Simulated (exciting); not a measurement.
**Core excitons at the S L₂,₃ edge of CdS (Hawleyite)**

Aim: the S L₂,₃ absorption edge of CdS (Hawleyite) with the electron–hole interaction treated explicitly, and what each term of the kernel does.

Method: X-ray absorption, core-level Bethe-Salpeter equation, exchange and statically screened direct term, Tamm-Dancoff, all-electron LAPW+lo PBE, in exciting sodium.

**1. The starting structure**

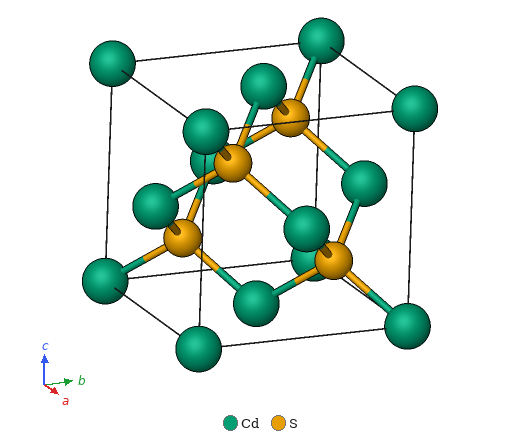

Start, viewed slightly off an axis; cadmium teal, sulfur orange. This picture shows the conventional cell, with its axes. Bonds to atoms that aren't drawn are left out. Some periodic images of atoms are drawn too.

Structure file:

```cif
data_structure
_symmetry_space_group_name_H-M 'F-43m'
_symmetry_Int_Tables_number 216
_cell_length_a 5.8330
_cell_length_b 5.8330
_cell_length_c 5.8330
_cell_angle_alpha 90.000
_cell_angle_beta 90.000
_cell_angle_gamma 90.000
_cell_volume 198.46
loop_
_atom_site_label
_atom_site_type_symbol
_atom_site_symmetry_multiplicity
_atom_site_Wyckoff_symbol
_atom_site_fract_x
_atom_site_fract_y
_atom_site_fract_z
_atom_site_occupancy
Cd1 Cd 4 a 0.00000 0.00000 0.00000 1
S1 S 4 c 0.25000 0.25000 0.25000 1
```

Differences between curves are given as r.m.s. difference over r.m.s. height.

**2. The self-consistent potential**

The species files are the program's own, with muffin-tin radii set in the input.

Input file input.xml:

```
<input>
  <title>CdS</title>
  <structure speciespath="." autormt="false" epslat="1.0e-5">
    <crystal>
      <basevect>0.0000000000 5.5113862415 5.5113862415</basevect>
      <basevect>5.5113862415 0.0000000000 5.5113862415</basevect>
      <basevect>5.5113862415 5.5113862415 0.0000000000</basevect>
    </crystal>
    <species speciesfile="Cd.xml" rmt="2.300">
      <atom coord="0.0000000000 0.0000000000 0.0000000000"/>
    </species>
    <species speciesfile="S.xml" rmt="2.300">
      <atom coord="0.7500000000 0.7500000000 0.7500000000"/>
    </species>
  </structure>
  <groundstate do="fromscratch" xctype="GGA_PBE" ngridk="4 4 4" rgkmax="7" gmaxvr="14" nempty="8" swidth="0.001" maxscl="100" epsengy="1e-5"/>
</input>
```

Launch:

```bash
$ OMP_NUM_THREADS=1 mpirun -n 2 exciting
```

Numbers of over 12 decimals in the logs are rounded to 6 here.

What it wrote:

```text
EXCITING SODIUM started
********************************************************************************
* Ground-state run starting from atomic densities                              *
********************************************************************************
+ Starting initialization                                                      +
[... lattice and species ...]
 Spin treatment                             :    spin-unpolarised
 Number of Bravais lattice symmetries       :      48
[...]
valence-band maximum at    1      0.0000  0.0000  0.0000
     conduction-band minimum at    1      0.0000  0.0000  0.0000
+ Self-consistent loop stopped                                                 +
 STATE.OUT is written
********************************************************************************
* Groundstate module stopped                                                   *
********************************************************************************
 Total time spent (seconds)                 :        13.06
| EXCITING SODIUM stopped                                                      =
[key lines of the parts left out:]
Total energy                               :     -5995.24779640
Fermi energy                               :         0.11443965
```

The job ended after 15 s (2 MPI ranks of Arm Neoverse V1, shared host).

The mesh shows a gap of 1.11 eV. Core levels (Dirac, from the valence top):

| atom | level | energy (eV) |
| --- | --- | --- |
| S | 1s1/2 | -2398.5 |
| S | 2s1/2 | -204.6 |
| S | 2p1/2 | -150.2 |
| S | 2p3/2 | -148.9 |

**3. A richer basis for the empty states**

Each species file gets more local orbitals, built from u and its energy derivative at 0.15 Ha and u at 0.9 Ha.

input.xml is that of step 2.

Input file SPECIES.xml, added lines:

```
<lo l="L">  <!-- L = 0, 1, 2 -->
  <wf matchingOrder="0" trialEnergy="0.1500" searchE="false"/>
  <wf matchingOrder="1" trialEnergy="0.1500" searchE="false"/>
  <wf matchingOrder="0" trialEnergy="0.9000" searchE="false"/>
</lo>
```

Launch:

```bash
$ OMP_NUM_THREADS=1 mpirun -n 2 exciting
```

What it wrote:

```text
EXCITING SODIUM started
********************************************************************************
* Ground-state run starting from atomic densities                              *
********************************************************************************
+ Starting initialization                                                      +
[... lattice and species ...]
 Spin treatment                             :    spin-unpolarised
 Number of Bravais lattice symmetries       :      48
[...]
valence-band maximum at    1      0.0000  0.0000  0.0000
     conduction-band minimum at    1      0.0000  0.0000  0.0000
+ Self-consistent loop stopped                                                 +
 STATE.OUT is written
********************************************************************************
* Groundstate module stopped                                                   *
********************************************************************************
 Total time spent (seconds)                 :        14.19
| EXCITING SODIUM stopped                                                      =
[key lines of the parts left out:]
Total energy                               :     -5995.24846026
Fermi energy                               :         0.11492912
```

Run time: 15 s. Hardware: 2 MPI ranks.

Against the first ground state the total energy moves by -9 meV an atom and the gap by -0.01 eV.

**4. Screening, kernels and BSE for S atom 2**

The absorber has 4 Cd at 2.53 Å (tetrahedral, site symmetry -43m).

Changes to input.xml since step 3:

```diff
@@ -15,3 +15,19 @@
   </structure>
-  <groundstate do="fromscratch" xctype="GGA_PBE" ngridk="4 4 4" rgkmax="7" gmaxvr="14" nempty="8" swidth="0.001" maxscl="100" epsengy="1e-5"/>
+  <groundstate do="skip" xctype="GGA_PBE" ngridk="4 4 4" rgkmax="7" gmaxvr="14" nempty="8" swidth="0.001" maxscl="100" epsengy="1e-5"/>
+  <xs xstype="BSE" ngridk="4 4 4" ngridq="4 4 4" vkloff="0.097 0.273 0.493" rgkmax="7" nempty="23" gqmax="3" lmaxapwwf="5" lmaxemat="3" broad="0.01654" tevout="true">
+    <energywindow intv="5.069 6.733" points="452"/>
+    <screening screentype="full" nempty="42"/>
+    <BSE xas="true" xasspecies="2" xasatom="1" xasedge="L23" bsetype="singlet" nstlxas="1 19"/>
+    <qpointset>
+      <qpoint>0 0 0</qpoint>
+    </qpointset>
+    <plan>
+      <doonly task="xsgeneigvec"/>
+      <doonly task="writepmatxs"/>
+      <doonly task="scrgeneigvec"/>
+      <doonly task="scrwritepmat"/>
+      <doonly task="screen"/>
+      <doonly task="scrcoulint"/>
+    </plan>
+  </xs>
 </input>
```

Input file input.xml for the exchange start (cutoff and plan only):

```
  gqmax="2.5"
  <plan>
    <doonly task="exccoulint"/>
  </plan>
```

Input file input.xml for the last start (plan only):

```
  <plan>
    <doonly task="bse"/>
  </plan>
```

Launch:

```bash
$ OMP_NUM_THREADS=1 mpirun -n 2 exciting
$ OMP_NUM_THREADS=1 mpirun -n 2 exciting
$ OMP_NUM_THREADS=2 exciting
```

What it wrote:

```text
| EXCITING SODIUM started for task xsgeneigvec ( 301)                          =
One-shot GS runs for BSE calculations
One-shot GS runs for k+qmt/2 grids
Info(xsgeneigvec): Generating eigenvectors for Q-point      1
Info(xsgeneigvec): Generation of eigenvectors finished
| EXCITING SODIUM started for task writepmatxs ( 320)                          =
Info(writepmatxs): Momentum matrix elements finished
| EXCITING SODIUM started for task scrgeneigvec ( 401)                         =
One-shot GS runs for BSE calculations
One-shot GS runs for k+qmt/2 grids
[...]
Info(setup_bse_block): Setting up RR part of hamiltonian
Info(setup_bse_block): Singlet spin state
Info(bse): Diagonalizing RR Hamiltonian (TDA)
Info(bse): Invoking Lapack routine ZHEEVR
      7296 eigen solutions found in the interval:
         i1=       1 i2=    7296
Info(bse): Writing excition energies and oscillator strengths to text file.
Info(makespectrum_dist): Making spectrum using formula for coupling with time reversed AR basis.
Info(makespectrum_dist): Using formalism for vanishing momentum transfer.
Info(writederived): Writing quantities derived from the macroscopic dielectric function.
Info(bselauncher): Spectrum finished for iqmt=  1
Info(bselauncher): All done for BSE type singlet
```

The job ended after 27 min (2 MPI ranks).

Wall time by task: xsgeneigvec 3.8 s, writepmatxs 7.3 s, scrgeneigvec 2.5 s, scrwritepmat 1.9 s, screen 82 s, scrcoulint 4.8 min, exccoulint 15 min, bse 5.1 min.

The S L₂,₃ spectrum of S atom 2 (energy from the Kohn–Sham onset, core level to the lowest empty state found on the meshes used, 149.94 eV; the ground-state mesh sets it, and the shifted mesh has its lowest transition 0.74 eV above it; Im ε scaled to the maximum of the singlet run; cut below the end of the band set):

| E (eV) | Im ε |
| --- | --- |
| -2.0 | 0.02 |
| -1.0 | 0.04 |
| 0.0 | 0.11 |
| 1.0 | 0.22 |
| 2.0 | 0.29 |
| 3.0 | 0.29 |
| 4.0 | 0.35 |
| 5.0 | 0.46 |
| 6.0 | 0.43 |
| 7.0 | 0.43 |
| 8.0 | 0.53 |
| 9.0 | 0.63 |
| 10.0 | 0.91 |
| 11.0 | 0.93 |
| 12.0 | 0.93 |
| 13.0 | 0.77 |
| 14.0 | 0.76 |
| 15.0 | 0.77 |
| 16.0 | 0.63 |
| 17.0 | 0.67 |
| 18.0 | 0.78 |
| 19.0 | 0.70 |
| 20.0 | 0.59 |
| 21.0 | 0.59 |

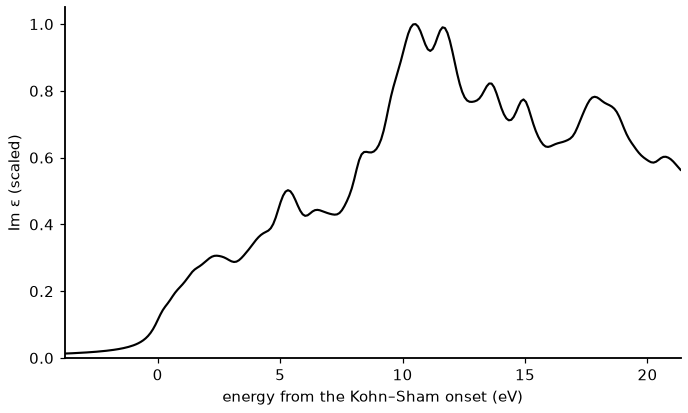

The S L₂,₃ edge of S atom 2.

Maxima (height): 5.3 eV (0.50), 10.5 eV (1.00), 11.6 eV (0.99), 13.5 eV (0.82), 14.9 eV (0.77), 17.8 eV (0.78) and 20.7 eV (0.60); 2 lower ones aren't listed.

The Hamiltonian has 7296 rows. The lowest groups of eigenvalues and the brightest ones, on the scale above (the program counts from the shifted mesh's onset, 0.74 eV higher). Core spinors bring spin-forbidden partners, so dark means forbidden by spin or by symmetry, and the shifted mesh splits states that symmetry would keep together:

| energy (eV) | states within 10 meV | relative strength |
| --- | --- | --- |
| 0.205 | 4 | 0.99 |
| 0.679 | 4 | 0.98 |
| 0.947 | 4 | 0.60 |
| 1.145 | 4 | 0.29 |
| 1.261 | 3 | 0.21 |
| 1.272 | 1 | 0.21 |
| 8.221 | 10 | 0.95 |
| 8.246 | 10 | 0.71 |
| 10.276 | 4 | 1.00 |
| 11.538 | 8 | 0.78 |
| 11.680 | 8 | 0.92 |

**5. Independent particles**

Changes to input.xml since step 4:

```diff
@@ -19,3 +19,3 @@
     <screening screentype="full" nempty="42"/>
-    <BSE xas="true" xasspecies="2" xasatom="1" xasedge="L23" bsetype="singlet" nstlxas="1 19"/>
+    <BSE xas="true" xasspecies="2" xasatom="1" xasedge="L23" bsetype="IP" nstlxas="1 19"/>
     <qpointset>
@@ -24,8 +24,3 @@
     <plan>
-      <doonly task="xsgeneigvec"/>
-      <doonly task="writepmatxs"/>
-      <doonly task="scrgeneigvec"/>
-      <doonly task="scrwritepmat"/>
-      <doonly task="screen"/>
-      <doonly task="scrcoulint"/>
+      <doonly task="bse"/>
     </plan>
```

Launch:

```bash
$ OMP_NUM_THREADS=2 exciting
```

What it wrote:

```text
| EXCITING SODIUM started for task bse ( 445)                                  =
Info(bselauncher): Init time:    0.733617
Info(bselauncher): Setting up and diagonalizing BSE Hamiltonian.
Info(bselauncher): Using momentum transfer vectors from list :   1 to  1
Info(bselauncher): Distributing qmt-points over   1 processes.
Info(bselauncher): BSE type: IP
Info(bselauncher): Momentum transfer list index: iqmt=  1
Info(bselauncher): Momentum transfer: vqmtl=   0.000   0.000   0.000
Info(bse): Inspecting occupations...
Info(setranges_modxs): Number of non-reduced k-points:       64
[...]
highest unoccupied state:  31
  Opening gap with a scissor of:      0.000/H      0.000/eV
Info(select_transitions): Number of participating transitions:    7296
Info(bse): Selecting transitions...
Info(bse):bsegap (eV):   150.687424
Info(bse): IP requested, nothing much to do
Info(bse): Writing excition energies and oscillator strengths to text file.
Info(makespectrum_dist): Making spectrum using formula for coupling with time reversed AR basis.
Info(makespectrum_dist): Using formalism for vanishing momentum transfer.
Info(writederived): Writing quantities derived from the macroscopic dielectric function.
Info(bselauncher): Spectrum finished for iqmt=  1
Info(bselauncher): All done for BSE type IP
```

Elapsed: 1.5 s, on 2 threads.

Maxima (height): 6.1 eV (0.35), 12.4 eV (0.85), 14.3 eV (0.82), 15.6 eV (0.83) and 19.2 eV (0.91); 1 lower ones aren't listed. The spectrum differs from the singlet run by 32 % r.m.s. Moving the earlier curve by +2.2 eV leaves 16 %. The highest maximum lies at 19.2 eV (0.91), against 10.5 eV (1.00).

**6. Exchange alone**

Changes to input.xml since step 5:

```diff
@@ -19,3 +19,3 @@
     <screening screentype="full" nempty="42"/>
-    <BSE xas="true" xasspecies="2" xasatom="1" xasedge="L23" bsetype="IP" nstlxas="1 19"/>
+    <BSE xas="true" xasspecies="2" xasatom="1" xasedge="L23" bsetype="RPA" nstlxas="1 19"/>
     <qpointset>
```

Launch:

```bash
$ OMP_NUM_THREADS=2 exciting
```

What it wrote:

```text
| EXCITING SODIUM started for task bse ( 445)                                  =
Info(bselauncher): Init time:    0.731966
Info(bselauncher): Setting up and diagonalizing BSE Hamiltonian.
Info(bselauncher): Using momentum transfer vectors from list :   1 to  1
Info(bselauncher): Distributing qmt-points over   1 processes.
Info(bselauncher): BSE type: RPA
Info(bselauncher): Momentum transfer list index: iqmt=  1
Info(bselauncher): Momentum transfer: vqmtl=   0.000   0.000   0.000
Info(bse): Inspecting occupations...
Info(setranges_modxs): Number of non-reduced k-points:       64
[...]
Info(setup_bse_block): Setting up RR part of hamiltonian
Info(setup_bse_block): Using RPA approximation
Info(bse): Diagonalizing RR Hamiltonian (TDA)
Info(bse): Invoking Lapack routine ZHEEVR
      7296 eigen solutions found in the interval:
         i1=       1 i2=    7296
Info(bse): Writing excition energies and oscillator strengths to text file.
Info(makespectrum_dist): Making spectrum using formula for coupling with time reversed AR basis.
Info(makespectrum_dist): Using formalism for vanishing momentum transfer.
Info(writederived): Writing quantities derived from the macroscopic dielectric function.
Info(bselauncher): Spectrum finished for iqmt=  1
Info(bselauncher): All done for BSE type RPA
```

Run time: 5.2 min. Hardware: 2 threads.

Maxima (height): 6.1 eV (0.33), 12.5 eV (0.81), 14.3 eV (0.80), 15.6 eV (0.82) and 19.3 eV (0.91); 1 lower ones aren't listed. Against the independent-particle run the r.m.s. difference is 4 %.

**7. Direct term alone**

Changes to input.xml since step 6:

```diff
@@ -19,3 +19,3 @@
     <screening screentype="full" nempty="42"/>
-    <BSE xas="true" xasspecies="2" xasatom="1" xasedge="L23" bsetype="RPA" nstlxas="1 19"/>
+    <BSE xas="true" xasspecies="2" xasatom="1" xasedge="L23" bsetype="triplet" nstlxas="1 19"/>
     <qpointset>
```

Launch:

```bash
$ OMP_NUM_THREADS=2 exciting
```

What it wrote:

```text
| EXCITING SODIUM started for task bse ( 445)                                  =
Info(bselauncher): Init time:    0.731322
Info(bselauncher): Setting up and diagonalizing BSE Hamiltonian.
Info(bselauncher): Using momentum transfer vectors from list :   1 to  1
Info(bselauncher): Distributing qmt-points over   1 processes.
Info(bselauncher): BSE type: triplet
Info(bselauncher): Momentum transfer list index: iqmt=  1
Info(bselauncher): Momentum transfer: vqmtl=   0.000   0.000   0.000
Info(bse): Inspecting occupations...
[...]
Info(setup_bse_block): Setting up RR part of hamiltonian
Info(setup_bse_block): Triplet spin state
Info(bse): Diagonalizing RR Hamiltonian (TDA)
Info(bse): Invoking Lapack routine ZHEEVR
      7296 eigen solutions found in the interval:
         i1=       1 i2=    7296
Info(bse): Writing excition energies and oscillator strengths to text file.
Info(makespectrum_dist): Making spectrum using formula for coupling with time reversed AR basis.
Info(makespectrum_dist): Using formalism for vanishing momentum transfer.
Info(writederived): Writing quantities derived from the macroscopic dielectric function.
Info(bselauncher): Spectrum finished for iqmt=  1
Info(bselauncher): All done for BSE type triplet
```

The job ended after 5.2 min (2 threads).

Maxima (height): 10.4 eV (1.04), 11.6 eV (1.00), 13.5 eV (0.82), 14.9 eV (0.76) and 17.7 eV (0.76); 4 lower ones aren't listed. The spectrum differs from the singlet run by 5 % r.m.s. The highest maximum lies at 10.4 eV (1.04), against 10.5 eV (1.00).

**8. Broadening**

Changed against the first singlet run: half width (eV) from 0.45 to 1.35.

Changes to input.xml since step 7:

```diff
@@ -16,6 +16,6 @@
   <groundstate do="skip" xctype="GGA_PBE" ngridk="4 4 4" rgkmax="7" gmaxvr="14" nempty="8" swidth="0.001" maxscl="100" epsengy="1e-5"/>
-  <xs xstype="BSE" ngridk="4 4 4" ngridq="4 4 4" vkloff="0.097 0.273 0.493" rgkmax="7" nempty="23" gqmax="3" lmaxapwwf="5" lmaxemat="3" broad="0.01654" tevout="true">
+  <xs xstype="BSE" ngridk="4 4 4" ngridq="4 4 4" vkloff="0.097 0.273 0.493" rgkmax="7" nempty="23" gqmax="3" lmaxapwwf="5" lmaxemat="3" broad="0.04961" tevout="true">
     <energywindow intv="5.069 6.733" points="452"/>
     <screening screentype="full" nempty="42"/>
-    <BSE xas="true" xasspecies="2" xasatom="1" xasedge="L23" bsetype="triplet" nstlxas="1 19"/>
+    <BSE xas="true" xasspecies="2" xasatom="1" xasedge="L23" bsetype="singlet" nstlxas="1 19"/>
     <qpointset>
```

Launch:

```bash
$ OMP_NUM_THREADS=2 exciting
```

What it wrote:

```text
| EXCITING SODIUM started for task bse ( 445)                                  =
Info(bselauncher): Init time:    0.734701
Info(bselauncher): Setting up and diagonalizing BSE Hamiltonian.
Info(bselauncher): Using momentum transfer vectors from list :   1 to  1
Info(bselauncher): Distributing qmt-points over   1 processes.
Info(bselauncher): BSE type: singlet
Info(bselauncher): Momentum transfer list index: iqmt=  1
Info(bselauncher): Momentum transfer: vqmtl=   0.000   0.000   0.000
Info(bse): Inspecting occupations...
[...]
Info(setup_bse_block): Setting up RR part of hamiltonian
Info(setup_bse_block): Singlet spin state
Info(bse): Diagonalizing RR Hamiltonian (TDA)
Info(bse): Invoking Lapack routine ZHEEVR
      7296 eigen solutions found in the interval:
         i1=       1 i2=    7296
Info(bse): Writing excition energies and oscillator strengths to text file.
Info(makespectrum_dist): Making spectrum using formula for coupling with time reversed AR basis.
Info(makespectrum_dist): Using formalism for vanishing momentum transfer.
Info(writederived): Writing quantities derived from the macroscopic dielectric function.
Info(bselauncher): Spectrum finished for iqmt=  1
Info(bselauncher): All done for BSE type singlet
```

It took 5.5 min on 2 threads.

Against the singlet run the r.m.s. difference is 11 %. The highest maximum lies at 11.2 eV (0.81), against 10.5 eV (1.00). Only the width of each line changes; the area stays. A table step wider than the lines misses their tops.

| E (eV) | first run | this run |
| --- | --- | --- |
| -7.0 | 0.01 | 0.02 |
| -6.0 | 0.01 | 0.03 |
| -5.0 | 0.01 | 0.03 |
| -4.0 | 0.01 | 0.04 |
| -3.0 | 0.02 | 0.05 |
| -2.0 | 0.02 | 0.06 |
| -1.0 | 0.04 | 0.09 |
| 0.0 | 0.11 | 0.14 |
| 1.0 | 0.22 | 0.21 |
| 2.0 | 0.29 | 0.27 |
| 3.0 | 0.29 | 0.30 |
| 4.0 | 0.35 | 0.35 |
| 5.0 | 0.46 | 0.41 |
| 6.0 | 0.43 | 0.44 |
| 7.0 | 0.43 | 0.47 |
| 8.0 | 0.53 | 0.54 |
| 9.0 | 0.63 | 0.64 |
| 10.0 | 0.91 | 0.75 |
| 11.0 | 0.93 | 0.81 |
| 12.0 | 0.93 | 0.79 |
| 13.0 | 0.77 | 0.75 |
| 14.0 | 0.76 | 0.72 |
| 15.0 | 0.77 | 0.69 |
| 16.0 | 0.63 | 0.65 |
| 17.0 | 0.67 | 0.66 |
| 18.0 | 0.78 | 0.67 |
| 19.0 | 0.70 | 0.63 |
| 20.0 | 0.59 | 0.58 |
| 21.0 | 0.59 | 0.54 |

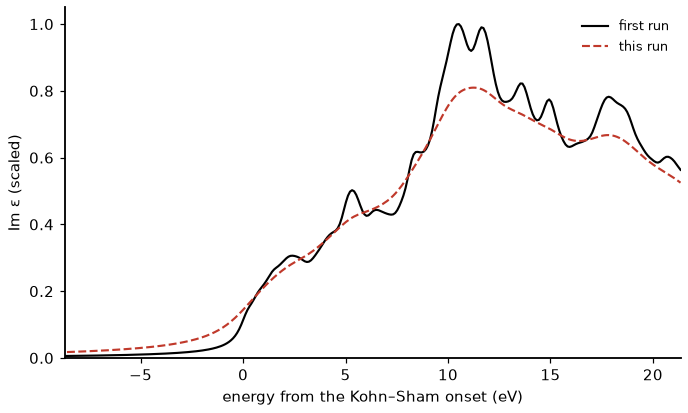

This run beside the first singlet run.

(Part 1 of 2 ends here.)

[Banner, clock and machine lines of the logs are left out without a mark of their own.]

[Logs are printed without paths, hosts, clocks, repeated set-up lines and the standing remarks that a program may print on its own settings, such as how far it seeks lower states.]

[Hosts, paths, dates, database ids (printed as entryN), source tags and the programs' standing remarks are cut or masked in the printed files.]
